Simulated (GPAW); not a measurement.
## Second-order optical response of AlAs

How strongly does AlAs double the frequency of light?

Program: GPAW 26.7.0. Level of theory: DFT, LDA, plane-wave PAW (GPAW data sets), scalar-relativistic, independent-particle second-harmonic generation. Results are calculated unless marked as measured.

## Step 1: Set-up

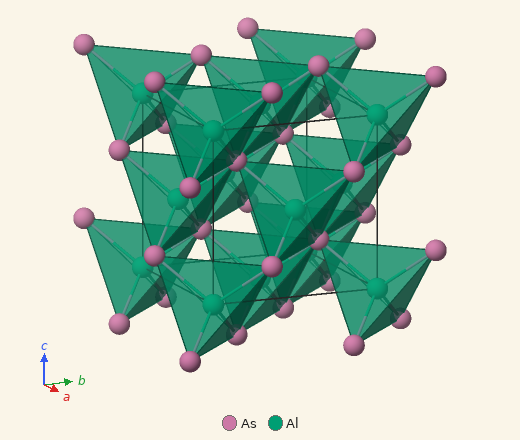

The cell as given, slightly off an axis (arsenic pink, aluminium teal). This picture shows the conventional cell, with its axes. Some periodic images of atoms are drawn too.

## Step 2: Ground state

First the ground state: is it a metal or has it a gap?

This step: DFT, LDA, plane-wave PAW (GPAW data sets), scalar-relativistic, ground state (GPAW 26.7.0).

File gs.py:

```python
from ase import Atoms
from ase.dft.bandgap import bandgap
from gpaw import GPAW, PW, FermiDirac

atoms = Atoms(['As', 'Al'],
              cell=[[0.000000000000, 2.830400000000, 2.830400000000],
                    [2.830400000000, 0.000000000000, 2.830400000000],
                    [2.830400000000, 2.830400000000, 0.000000000000]],
              scaled_positions=[[0.750000000000, 0.750000000000, 0.750000000000],
                                [0.000000000000, 0.000000000000, 0.000000000000]],
              pbc=[True, True, True])
atoms.calc = GPAW(mode=PW(500), xc='LDA', kpts={'size': (7, 7, 7), 'gamma': True},
                  occupations=FermiDirac(0.05), maxiter=150, txt='gs.txt')
print('energy (eV)', atoms.get_potential_energy())
print('Fermi level (eV)', atoms.calc.get_fermi_level())
print('valence electrons', atoms.calc.get_number_of_electrons())
print('gap (eV)', bandgap(atoms.calc, output=None)[0])
print('direct gap (eV)', bandgap(atoms.calc, direct=True, output=None)[0])
atoms.calc.write('gs.gpw')
```

Command:

```sh
$ OMP_NUM_THREADS=1 python gs.py
```

Numbers of over 12 decimals in the logs are rounded to 6 here.

What it wrote:

```text
__  _  _
 | _ |_)|_||  |
 |__||  | ||/\| - 26.7.0

Versions:
  Python: 3.12.14
  ASE:    3.29.0
  Numpy:  2.5.5
  Scipy:  1.18.1
  Libxc:  7.0.0

Input parameters:
  mode=PW(ecut=500.0),
  kpts=MonkhorstPack(size=(7, 7, 7), gamma=True),
  maxiter=150,
  occupations=Occupations(name='fermi-dirac', width=0.05, fixmagmom=False),
  xc=XC(name='LDA')

Diagonalizing LCAO Hamiltonian
Converting LCAO to pw mode

[...]
|          6 |         8.329 |     0.000 |
|          7 |         8.329 |     0.000 |

Gap: 1.453 eV
Transition (v -> c):
  (s=0, k=0, n=3, [0.00, 0.00, 0.00]) -> (s=0, k=16, n=4, [0.43, 0.43, 0.00])
Direct/indirect transitions are different
Direct gap: 1.869 eV
Transition at: (s=0, k=0, n=3, [0.00, 0.00, 0.00])

--- standard output ---
energy (eV) -10.500352
Fermi level (eV) 4.780619
valence electrons 8.0
gap (eV) 1.453331
direct gap (eV) 1.868912
[key lines of the parts left out:]
Converged in 8 steps
Free energy:     -10.500352
dipole moment: (-6.431264, -6.431264, -6.431264)  # |e|*Ang
```

The job ended after 3.5 s (1 thread of Arm Neoverse V2, shared host; peak memory 0.13 GiB).

Read-outs, printed or worked out from the files:

- energy: -10.50 eV
- Fermi energy: 4.781 eV
- gap on the k-mesh: 1.453 eV
- direct gap on the mesh: 1.869 eV
- electrons: 8

There is a gap, 1.45 eV on this mesh (points off the mesh can give less).

## Step 3: Momentum matrix elements

Second-order sums need momentum matrix elements between all pairs of bands on a mesh that isn't folded by the point group.

This step: DFT, LDA, plane-wave PAW (GPAW data sets), scalar-relativistic, bands at fixed density, momentum matrix elements (GPAW 26.7.0).

File nlo.py:

```python
from ase.dft.bandgap import bandgap
from gpaw import GPAW, FermiDirac
from gpaw.nlopt.matrixel import make_nlodata

calc = GPAW('gs.gpw').fixed_density(kpts={'size': (10, 10, 10), 'gamma': False}, nbands=20, convergence={'bands': 14},
                                    occupations=FermiDirac(0.001), symmetry={'point_group': False, 'time_reversal': True}, txt='nlo.txt')
print('gap (eV)', bandgap(calc, output=None)[0])
print('direct gap (eV)', bandgap(calc, direct=True, output=None)[0])
print('top band over the Fermi level (eV)', min(calc.get_eigenvalues(kpt=k)[13] for k in range(len(calc.get_ibz_k_points()))) - calc.get_fermi_level())
calc.write('nlo.gpw', mode='all')
make_nlodata('nlo.gpw', ni=0, nf=14).write('mml.npz')
```

Command:

```sh
$ OMP_NUM_THREADS=1 python nlo.py
```

What it wrote:

```text
Diagonalizing LCAO Hamiltonian
Converting LCAO to pw mode
convergence criteria:
- Maximum integral of absolute [eigenst]ate change: 4e-08 eV^2 / valence electron
maximum number of iterations: 150

SCF iterations
|iter     |      energy | eigst |  dens |
|iter:   1||             | +2.24 |       |
|iter:   2||             | +0.93 |       |
|iter:   3||             | -1.39 |       |
|iter:   4||             | -3.13 |       |
|iter:   5||             | -5.04 |       |
|iter:   6||             | -6.62 |       |
|iter:   7||             | -7.69c|       |
SCF steps: 7
  __  _  _
[...]
Versions:
  Python: 3.12.14
  ASE:    3.29.0
  Numpy:  2.5.5
  Scipy:  1.18.1
  Libxc:  7.0.0

Input parameters:
  mode=PW(ecut=500.0),
  convergence={'bands': 14},
  gpts=array([21, 21, 21]),
  kpts=MonkhorstPack(size=(10, 10, 10), gamma=False),
  maxiter=150,
  nbands=20,
  occupations=Occupations(name='fermi-dirac', width=0.001, fixmagmom=False),
  parallel={},
  symmetry=Symmetry(point_group=False),
  xc=XC(name='LDA')

--- standard output ---
gap (eV) 1.473905
direct gap (eV) 2.165948
top band over the Fermi level (eV) 10.932784
At least 0.01 GB of memory is required on master.
Calculating momentum matrix elements for spin channel 0.
4.532814s |----------------------------------------| Time: 2.240s
```

The job ended after 2.2 min (1 thread; peak memory 0.49 GiB).

Numbers from this step:

```
direct gap on the mesh : 2.166 eV
```

## Step 4: Second-harmonic generation

χ(2) couples two photons to one and vanishes in a crystal with a centre of inversion.

This step: DFT, LDA, plane-wave PAW (GPAW data sets), scalar-relativistic, independent-particle second-harmonic generation (GPAW 26.7.0).

File shg.py:

```python
import numpy as np
from gpaw.mpi import world
from gpaw.nlopt.basic import NLOData
from gpaw.nlopt.shg import get_shg

nlodata = NLOData.load('mml.npz', comm=world)
w = np.linspace(0.05, 6, 121)
for pol in ['xyz']:
    x = get_shg(nlodata, freqs=w, eta=0.1, pol=pol, eshift=1.0, gauge='lg', out_name=f'shg_{pol}.npy')
    np.savetxt(f'shg_{pol}.txt', np.c_[w, x[1].real * 1e12, x[1].imag * 1e12], fmt='%.5g', header='eV, Re and Im chi(2) in pm/V')
```

Command:

```sh
$ OMP_NUM_THREADS=1 python shg.py
```

What it wrote:

```text

--- standard output ---
Calculating SHG spectrum (in 1 cores).
Calculation in the lg gauge for element xyz.
At least 26.92 MB of memory is required.
11.511564s |----------------------------------------| Time: 5.723s
```

It took 6.5 s on 1 thread; peak memory 0.1 GiB.

Read-outs, printed or worked out from the files:

| Property | Result |
| --- | --- |
| largest chi(2) component at low energy | 44.15 pm/V |
| largest chi(2) at a resonance | 480.3 pm/V |

|χ(2)(−2ω;ω,ω)|, xyz against pump photon energy:

```csv
pump photon energy (eV),"|χ(2)(−2ω;ω,ω)|, xyz (pm/V)"
0.25,44.9
0.50,47.4
0.75,52.1
1.00,60.0
1.25,73.7
1.50,99.3
1.75,145
2.00,209
2.25,288
2.50,465
2.75,461
3.00,407
3.25,316
3.50,229
3.75,211
4.00,151
4.25,167
4.50,143
4.75,124
5.00,108
5.25,63.6
5.50,19.2
5.75,32.5
6.00,30.3
```

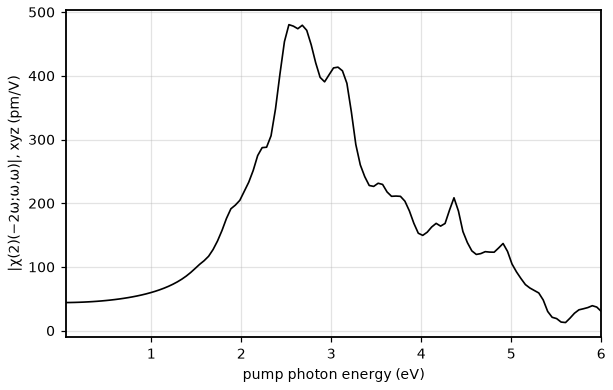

|χ(2)(−2ω;ω,ω)|, xyz, plotted against pump photon energy.

## Step 5: Shift current

Without inversion, absorption moves charge within the cell, which gives a direct current under uniform light.

This step: DFT, LDA, plane-wave PAW (GPAW data sets), scalar-relativistic, independent-particle shift current (GPAW 26.7.0).

File shift.py:

```python
import numpy as np
from ase.units import Ha
from gpaw.mpi import world
from gpaw.nlopt.basic import NLOData
from gpaw.nlopt.shift import get_shift

nlodata = NLOData.load('mml.npz', comm=world)
w = np.linspace(0.0, 8, 121)
for pol in ['xyz']:
    x = get_shift(nlodata, freqs=w, eta=0.2, pol=pol, eshift=1.0 / Ha, Etol=0.01, out_name=f'shift_{pol}.npy')
    np.savetxt(f'shift_{pol}.txt', np.c_[w, x[1].real * 1e6], fmt='%.5g', header='eV, sigma in uA/V^2')
```

Command:

```sh
$ OMP_NUM_THREADS=1 python shift.py
```

What it wrote:

```text

--- standard output ---
Calculating shift current (in 1 cores).
Calculation for element xyz.
At least 26.92 MB of memory is required.
0.827789s |----------------------------------------| Time: 0.332s
```

The job ended after 0.96 s (1 thread; peak memory 0.1 GiB).

This step gave:

```
largest shift conductivity in size : 59.13 uA/V²
```

The shift-current conductivity, xyz by photon energy:

```csv
photon energy (eV),"shift-current conductivity, xyz (uA/V²)"
0.0,0
0.5,0.119
1.0,0.254
1.5,0.424
2.0,0.668
2.5,1.09
3.0,2.33
3.5,4.37
4.0,12.1
4.5,25.9
5.0,57.3
5.5,52.6
6.0,43.7
6.5,31.9
7.0,21.6
7.5,15.9
8.0,10.0
```

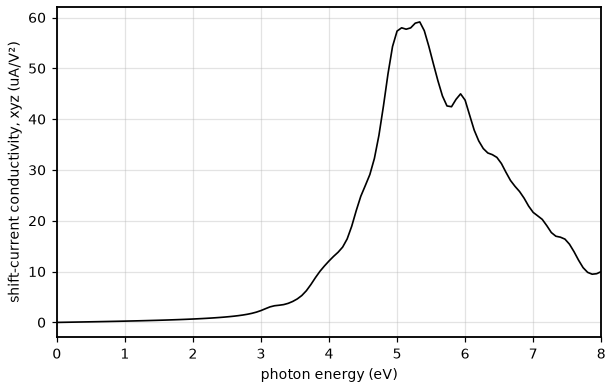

Shift-current conductivity, xyz, plotted against photon energy.

## Step 6: Scissors in SHG of 2 eV

A scissors shift moves all empty bands up rigidly, as a cheap stand-in for the quasiparticle correction.

This step: DFT, LDA, plane-wave PAW (GPAW data sets), scalar-relativistic, independent-particle second-harmonic generation (GPAW 26.7.0).

File shg.py:

```python
import numpy as np
from gpaw.mpi import world
from gpaw.nlopt.basic import NLOData
from gpaw.nlopt.shg import get_shg

nlodata = NLOData.load('mml.npz', comm=world)
w = np.linspace(0.05, 6, 121)
for pol in ['xyz']:
    x = get_shg(nlodata, freqs=w, eta=0.1, pol=pol, eshift=2.0, gauge='lg', out_name=f'shg_{pol}.npy')
    np.savetxt(f'shg_{pol}.txt', np.c_[w, x[1].real * 1e12, x[1].imag * 1e12], fmt='%.5g', header='eV, Re and Im chi(2) in pm/V')
```

Command:

```sh
$ OMP_NUM_THREADS=1 python shg.py
```

What it wrote:

```text

--- standard output ---
Calculating SHG spectrum (in 1 cores).
Calculation in the lg gauge for element xyz.
At least 26.92 MB of memory is required.
11.573792s |----------------------------------------| Time: 5.709s
```

The job ended after 6.3 s (1 thread; peak memory 0.1 GiB).

This step gave:

```
largest chi(2) component at low energy : 28.67 pm/V
largest chi(2) at a resonance          : 389.1 pm/V
```

The |χ(2)(−2ω;ω,ω)|, xyz by pump photon energy:

```csv
pump photon energy (eV),"|χ(2)(−2ω;ω,ω)|, xyz (pm/V)"
0.5,30.1
1.0,35.0
1.5,46.8
2.0,79.8
2.5,170
3.0,377
3.5,324
4.0,182
4.5,115
5.0,131
5.5,61.9
6.0,56.3
```

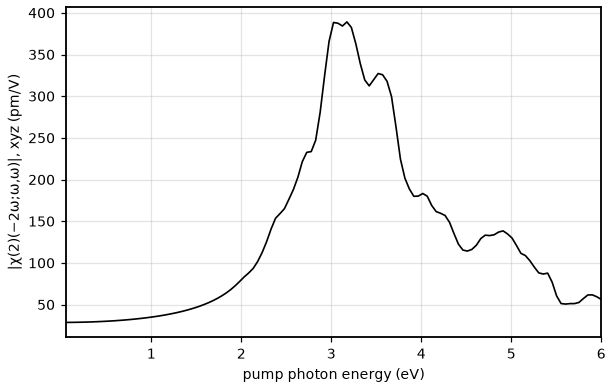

|χ(2)(−2ω;ω,ω)|, xyz against pump photon energy.

The low-energy χ(2) xyz goes from 44.1 to 28.7 pm/V, at about the same cost with the bands' step included (this step alone took 6.3 s, against 6.5 s).

## Step 7: Summary of results

| Property | Result |
| --- | --- |
| largest chi(2) component at low energy (second-harmonic generation, xyz, scissors 1 eV) | 44.1 pm/V |
| largest shift conductivity in size (shift current, scissors 1 eV) | 59.1 uA/V² |
| largest chi(2) component at low energy (scissors in SHG of 2 eV, xyz) | 28.7 pm/V |

In words: χ(2) at low energy, read on the largest component that both runs hold, moves in “scissors in SHG of 2 eV” (-35 %). The largest component at low energy is 44.1 pm/V with a scissors shift of 1 eV; the highest resonance of the components run reaches 480 pm/V on the program's fine grid, a height that hangs on mesh and broadening. Heights and fine structure depend on the k-mesh and the broadening typed. These are independent-particle sums without local fields or excitons; the scissors shift is typed, and χ(2) falls as the gap grows.

[Machine, clock and banner lines and Python warnings are left out of the logs.]

[Logs are printed without paths, hosts, clocks, repeated set-up lines and the standing remarks that a program may print on its own settings, such as how far it seeks lower states.]

[Hosts, paths, dates, database ids (printed as entryN), source tags and the programs' standing remarks are cut or masked in the printed files.]
